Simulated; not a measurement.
**Single-point calculation, with input and output: TaRu**

System: TaRu (Pm-3m, 2 atoms in the cell).
Method: DFT, PBEsol, PAW with the program's default frozen-core files, fully relativistic files with spin-orbit coupling; levels and slopes on a fine mesh.

The structure derives from an entry of the Crystallography Open Database. It belongs to a series of runs on one base structure; here: spin-orbit coupling on, PAW files. Figures and captions count atoms from 1; the log counts them from 0 in places.

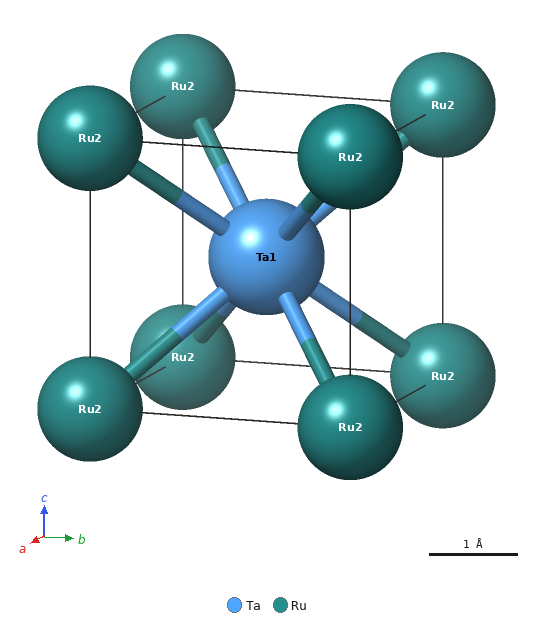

*The input geometry (ball-and-stick view of the cell of the calculation, seen slightly off an axis; atoms are numbered from 1 in the order of the input).*

Key numbers

```tsv
quantity	value
outcome	converged
space group (tolerance 0.01 Å)	Pm-3m (221)
electrons treated	29
free energy	−15647.2151 eV
Fermi energy	22.046 eV
net moment of the cell	0.00 μB
integrated absolute moment	0.00 μB
pressure	−0.05 GPa
largest force (length of the vector)	under 0.001 eV/Å
hardware	1 thread of Intel Xeon (Sapphire Rapids), 64 GiB of memory available, shared host
wall time	27 s
peak memory	0.51 GiB
```

Input file
```yaml
crystal:
  lattice:
    - [3.14016957121, 0.0, 0.0]
    - [0.0, 3.14016957121, 0.0]
    - [0.0, 0.0, 3.14016957121]
  atoms:
    - { symbol: Ta, position: [0.5, 0.5, 0.5] }
    - { symbol: Ru, position: [0.0, 0.0, 0.0] }
kpoints:
  mp_grid: { grid: [10, 10, 10] }
scf:
  occupations: { method: fermi_dirac, width: 0.05 }
hamiltonian:
  xc: pbesol
  pseudopotentials: { kind: paw_fr }
magnetization:
  noncollinear: true
  spin_orbit: true
output:
  forces: true
  stress: true
  eigenvalues: true
  eigenstates:
    nscf_kmesh: { grid: [14, 14, 14] }
    de_dk: true
    e_range: [-14, 14]
checkpoint:
  write: ck
  write_wavefunctions: false
```

Launch command:
```bash
dft run input.yaml --threads 1 --pin off --max-ram 3072MiB --backend cpu --events-out ev --progress --plain --runs-dir out
```

Output
```
Engine: dft, x86_64-unknown-linux-gnu
Pseudopotentials: kind: paw_fr
Pseudopotential: Ta, paw_fr, valence charge 13, recommended cutoff 420 eV (normal), Ta.paw#standard-fr
Pseudopotential: Ru, paw_fr, valence charge 16, recommended cutoff 420 eV (normal), Ru.paw#standard-fr
Functional definition: PBEsol
  exchange = pbesol_x
  correlation = pbesol_c
non-collinear run that drives no moment, with spin-orbit: no starting moment large enough to seed its density (crystal.atoms[].spin), no starting occupations that ask for one, no magnetisation constraint and no magnetic field, so the semilocal B_xc is pinned to zero
Crystal: 2 atoms, lattice volume = 30.964 Å³
Basis set: ecut = 420 eV, 619 PW (Γ), exchange–correlation on 48×48×48 points (8 copies of the dense FFT grid, shifted against one another)
Bands: 38, of which v1, the nominal top of the filled ones, is band 29 counted from 1 (28 counted from 0)
Symmetry: 48 space group operations + 48 with time reversal
Magnetic group: BNS 221.93 (UNI 1595), of the structure as read, at distance tolerance 3.1e-5 Å
k-points: 56 of 1000
Projection manifold: j_resolved (fully-relativistic pseudo-atomic orbitals)
Non-local potential: Ta, projectors of the file, l = 0: 3, l = 1: 4, l = 2: 4, l = 3: 2
Non-local potential: Ru, projectors of the file, l = 0: 3, l = 1: 4, l = 2: 4, l = 3: 2
PAW form: soft (Blöchl's): semilocal exchange-correlation on the pseudo side does not see the compensation charge
PAW frozen core: Ta, regenerated for the run's functional, and the local potential with it (the file was generated under x = pbe(κ = 0.804, μ = 0.2195149727645171), c = pbe(β = 0.06672455060314922))
PAW frozen core: Ru, regenerated for the run's functional, and the local potential with it (the file was generated under x = pbe(κ = 0.804, μ = 0.2195149727645171), c = pbe(β = 0.06672455060314922))
PAW one-centre angular grid: Ta, 590 points (default); XC on 64 Gauss nodes
PAW one-centre angular grid: Ru, 590 points (default); XC on 64 Gauss nodes
Initial density: superposition of atomic densities (chi_scale 0.1, normalization cell, long waves kept (reshape's long-wave potential 0.00 eV rms))
Initial wavefunctions: pseudopotential atomic-orbital guess
Functional: x = pbesol(κ = 0.804, μ = 0.12345679012345678), c = pbesol(β = 0.046)
SCF iter   1: F=—  HF=-15651.510310 eV  |F-HF|=—  |Δ(HF+E_count)|=         —  Δρ=2.50e-1  dr2=3.14e1  dr2_m=0.00e0 (ungated)  ethr=3.10e-3  |M|=0.00e0 ∫|m|=0.00e0 μB  |m|>n=0.0e0 m-floor=0.0e0 τ_xc=0.0e0  β_m=0.30  ⟨swp⟩=6.4  Hψ=4756  notcnv=0
preconditioner: auto → none  [metal: Δε(μ)=0.038 eV  Ē_g=5.879 eV  σ=0.050 eV  W_gap=0.18  n_scr=6 (ndim 8)  ℏωp=24.1 eV  f_vac=0.000  D(μ)=1.55/eV (n_scr^D=18)  sad-step TF]
SCF iter   2: F=—  HF=-15647.447537 eV  |F-HF|=—  |Δ(HF+E_count)|=    4.06e0  Δρ=6.80e-2  dr2=1.53e0  dr2_m=0.00e0 (ungated)  ethr=3.10e-3  |M|=0.00e0 ∫|m|=0.00e0 μB  |m|>n=0.0e0 m-floor=0.0e0 τ_xc=0.0e0  β_m=0.34  ⟨swp⟩=3.0  Hψ=2403  notcnv=0  defer=100
SCF iter   3: F=—  HF=-15647.199431 eV  |F-HF|=—  |Δ(HF+E_count)|=   2.48e-1  Δρ=2.31e-2  dr2=9.09e-2  dr2_m=0.00e0 (ungated)  ethr=3.10e-3  |M|=0.00e0 ∫|m|=0.00e0 μB  |m|>n=0.0e0 m-floor=0.0e0 τ_xc=0.0e0  β_m=0.47  ⟨swp⟩=2.1  Hψ=1605  notcnv=0  defer=98
SCF iter   4: F=—  HF=-15647.211710 eV  |F-HF|=—  |Δ(HF+E_count)|=   1.23e-2  Δρ=8.42e-3  dr2=8.53e-3  dr2_m=0.00e0 (ungated)  ethr=3.14e-4  |M|=0.00e0 ∫|m|=0.00e0 μB  |m|>n=0.0e0 m-floor=0.0e0 τ_xc=0.0e0  β_m=0.56  ⟨swp⟩=3.1  Hψ=1881  notcnv=0  defer=70
SCF iter   5: F=—  HF=-15647.215213 eV  |F-HF|=—  |Δ(HF+E_count)|=   3.50e-3  Δρ=1.45e-3  dr2=9.48e-4  dr2_m=0.00e0 (ungated)  ethr=2.94e-5  |M|=0.00e0 ∫|m|=0.00e0 μB  |m|>n=0.0e0 m-floor=0.0e0 τ_xc=0.0e0  β_m=0.66  ⟨swp⟩=2.1  Hψ=2013  notcnv=0  defer=68
SCF iter   6: F=—  HF=-15647.215146 eV  |F-HF|=—  |Δ(HF+E_count)|=   6.73e-5  Δρ=3.43e-4  dr2=2.34e-5  dr2_m=0.00e0 (ungated)  ethr=3.27e-6  |M|=0.00e0 ∫|m|=0.00e0 μB  |m|>n=0.0e0 m-floor=0.0e0 τ_xc=0.0e0  β_m=0.72  ⟨swp⟩=2.1  Hψ=1351  notcnv=0  defer=68
SCF iter   7: F=—  HF=-15647.215145 eV  |F-HF|=—  |Δ(HF+E_count)|=   8.59e-7  Δρ=8.95e-5  dr2=2.56e-6  dr2_m=0.00e0 (ungated)  ethr=8.06e-8  |M|=0.00e0 ∫|m|=0.00e0 μB  |m|>n=0.0e0 m-floor=0.0e0 τ_xc=0.0e0  β_m=0.86  ⟨swp⟩=2.5  Hψ=1798  notcnv=0  defer=68
SCF iter   8: F=—  HF=-15647.215145 eV  |F-HF|=—  |Δ(HF+E_count)|=   4.24e-7  Δρ=1.46e-5  dr2=5.62e-8  dr2_m=0.00e0 (ungated)  ethr=8.82e-9  |M|=0.00e0 ∫|m|=0.00e0 μB  |m|>n=0.0e0 m-floor=0.0e0 τ_xc=0.0e0  β_m=0.82  ⟨swp⟩=1.1  Hψ=1055  notcnv=0  defer=68
SCF iter   9: F=—  HF=-15647.215145 eV  |F-HF|=—  |Δ(HF+E_count)|=   7.83e-9  Δρ=2.70e-6  dr2=1.99e-9  dr2_m=0.00e0 (ungated)  ethr=1.94e-10  |M|=0.00e0 ∫|m|=0.00e0 μB  |m|>n=0.0e0 m-floor=0.0e0 τ_xc=0.0e0  β_m=0.87  ⟨swp⟩=2.3  Hψ=1473  notcnv=0  defer=68
SCF iter  10: F=—  HF=-15647.215145 eV  |F-HF|=—  |Δ(HF+E_count)|=  2.38e-10  Δρ=2.10e-7  dr2=2.42e-11  dr2_m=0.00e0 (ungated)  ethr=6.86e-12  |M|=0.00e0 ∫|m|=0.00e0 μB  |m|>n=0.0e0 m-floor=0.0e0 τ_xc=0.0e0  β_m=0.87  ⟨swp⟩=2.4  Hψ=1661  notcnv=0  defer=68
SCF iter  11: F=-15647.215145 eV  HF=-15647.215145 eV  |F-HF|=0.00e0  |Δ(HF+E_count)|=  1.82e-12  Δρ=1.13e-8  dr2=1.64e-14  dr2_m=0.00e0 (ungated)  ethr=1.00e-12  |M|=0.00e0 ∫|m|=0.00e0 μB  |m|>n=0.0e0 m-floor=0.0e0 τ_xc=0.0e0  ⟨swp⟩=8.4  Hψ=4616  notcnv=0
SCF 1 converged in 11 iterations: F = -15647.215145 eV  dr2 = 1.64e-14
  greatest PAW one-centre occupation: 1.000 electrons in one spin orbital (limit 2), on the Ta atom at site 0 (counted from 0), in its partial waves of l = 0
```

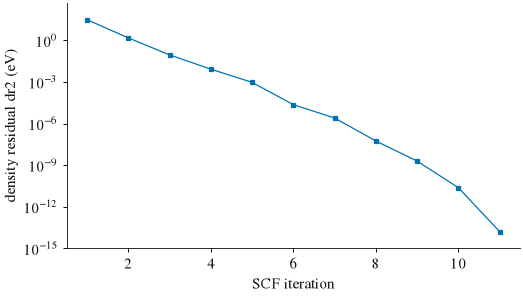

*Convergence of the self-consistent field: density residual dr2 against the SCF iteration.*

The residual falls at every step.

```
NSCF: frozen V_eff on 120 k-points
SCF converged after 11 iterations
Magnetization: |M| = 0.0000 μB,  M = (+0.0000, +0.0000, +0.0000) μB
Absolute magnetization: 0.0000 μB (∫|m|)
  site 0: m = (+0.0000, +0.0000, +0.0000) μB, |m| = 0.0000 μB  (R = 1.12 Å)
  site 1: m = (+0.0000, +0.0000, +0.0000) μB, |m| = 0.0000 μB  (R = 1.12 Å)
Free energy (F): -15647.215145 eV
Harris-Foulkes:  -15647.215145 eV  (|F-HF|=0.00e0)
Internal energy: -15647.191081 eV  (E = F + TS)
E sigma→0 (E₀):  -15647.203113 eV
Entropy (-TS):   -0.024064 eV (-12.032 meV/atom)
Fermi energy:    22.046255 eV
--- Per-component energies (eV) ---
  E_band       = -164.369763
  E_kinetic    = 881.484446
  E_local      = -1894.002584  (includes V_loc(G=0)·N_el)
  E_nonlocal   = 358.751491
  E_hartree    = 635.066487
  E_xc         = -406.726826
  E_vxc        = -443.033912  (∫ρ·V_xc dr)
  E_paw        = -11692.550021  (= ΣΔE_a)
  E_vpaw       = -337.702112  (= ΣTr[D̂ρ^β])
  E_aug_tail   = -0.000070  (compensation charges beyond the density's cutoff)
  E_ewald      = -3529.687097
  E_core_change = 0.473093  (= ΣΔE_core)
  E_smearing   = -0.024064  (= −TS)
  E_closure    = 0.000000  (closes the sum)
  Σ components = -15647.215145   (vs F -15647.215145, Δ=0.00e0)
--- Forces (eV/Å), atoms counted from 1 ---
  atom   1  Ta     0.00000000    -0.00000000    -0.00000000
  atom   2  Ru    -0.00000000    -0.00000000    -0.00000000
  max |Σ_I F_I| component: 3.05e-29 eV/Å
--- Stress (GPa, compression-positive) ---
       -0.052036       0.000000       0.000000
        0.000000      -0.052036       0.000000
        0.000000       0.000000      -0.052036
  P = ⅓ Tr σ = -0.0520 GPa (-0.520 kbar)
--- Band table (eV; the first three rows and the last of 56) ---
  k-point 0: bands = ["-51.1072", "-51.1072", "-46.3196", "-46.3196", "-23.4792", "-23.4792", "-20.0627", "-20.0627", "-20.0627", "-20.0627", "-19.1525", "-19.1525", "-10.3531", "-10.3531", "-10.3531", "-10.3531", "13.0049", "13.0049", "15.8551", "15.8551", "15.8551", "15.8551", "19.4758", "19.4758", "19.4758", "19.4758", "19.7274", "19.7274", "23.0879", "23.0879", "23.0879", "23.0879", "26.1562", "26.1562", "26.1562", "26.1562", "26.6678", "26.6678"]
  k-point 1: bands = ["-51.1061", "-51.1061", "-46.3186", "-46.3186", "-23.4802", "-23.4802", "-20.0696", "-20.0696", "-20.0605", "-20.0605", "-19.1604", "-19.1604", "-10.3847", "-10.3847", "-10.3532", "-10.3532", "13.2351", "13.2351", "15.9698", "15.9698", "16.0334", "16.0334", "19.4522", "19.4522", "19.5127", "19.5127", "19.7485", "19.7485", "22.8150", "22.8150", "23.1821", "23.1821", "25.3430", "25.3430", "25.6668", "25.6668", "26.2595", "26.2595"]
  k-point 2: bands = ["-51.1034", "-51.1034", "-46.3160", "-46.3160", "-23.4829", "-23.4829", "-20.0875", "-20.0875", "-20.0549", "-20.0549", "-19.1811", "-19.1811", "-10.4661", "-10.4661", "-10.3535", "-10.3535", "13.8898", "13.8898", "16.3079", "16.3079", "16.5053", "16.5053", "19.4047", "19.4047", "19.5519", "19.5519", "19.8930", "19.8930", "22.0877", "22.0877", "23.3989", "23.3989", "24.0344", "24.0344", "24.4384", "24.4384", "25.7529", "25.7529"]
  k-point 55: bands = ["-51.0795", "-51.0795", "-46.2777", "-46.2777", "-23.5444", "-23.5444", "-20.1609", "-20.1609", "-20.1609", "-20.1609", "-19.3402", "-19.3402", "-10.7399", "-10.7399", "-10.7399", "-10.7399", "17.7904", "17.7904", "18.3148", "18.3148", "18.3148", "18.3148", "18.9283", "18.9283", "18.9747", "18.9747", "18.9747", "18.9747", "21.7616", "21.7616", "21.7616", "21.7616", "26.5331", "26.5331", "26.5331", "26.5331", "29.2514", "29.2514"]
--- Fermi surface from the table of eigenstates, both spin states counted (twice the sheets' area in a run without spin) ---
  How far the three rows differ hints at the mesh's error and does not bound it.
  reading                E - E_F (eV)   area (Å⁻²)  resistivity times mean free path along x, y, z (Ω·m²), under one mean free path over the surface
  by tetrahedra                0.0279       61.309  4.9865e-16  4.9865e-16  4.9865e-16
  by the states' slopes        0.0016       53.262  5.7399e-16  5.7399e-16  5.7399e-16
  on every second point        0.0417       54.736  5.5853e-16  5.5853e-16  5.5853e-16
```
